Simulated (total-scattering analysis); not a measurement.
# Structure factor of liquid Co₄₈Ni₁₈Cr₃₃

Liquid Co₄₈Ni₁₈Cr₃₃ at 2320 K, in a periodic box of 600 atoms; classical molecular dynamics, 2NN MEAM potential (Wang, Kwon, Kim and Lee, npj Comput. Mater. 9, 60 (2023)). The density is 7.38 g/cm³, the mean pressure 3.0 GPa. All curves are averages over 8.4 ps. How it was made: 600 atoms placed at random at 7.27 g/cm³, melted at 2940 K for 8 ps, cooled at 100 K/ps. Whether it lies above its melting point isn't tested.

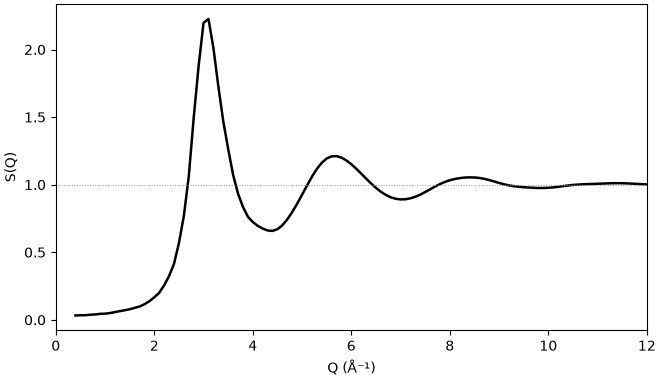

S(Q) has its highest peak at Q = 3.06 Å⁻¹, where it reaches about 2.3. The neutron curve nearly falls on the X-ray one that is drawn, although some pairs have other weights for each. The nearest neighbours lie 2.42 Å apart, so the product of peak position and distance is 7.4. Close-packed liquid metals have 7.3 to 7.8. Another peak follows at 5.7 Å⁻¹.

The run (LAMMPS, dynamics of 14677 steps in all, Cr200Co291Ni109, 600 atoms) took 2.7 min on 1 thread of Intel Xeon Platinum 8259CL at 2.50GHz (Skylake/Cascade Lake), shared host.
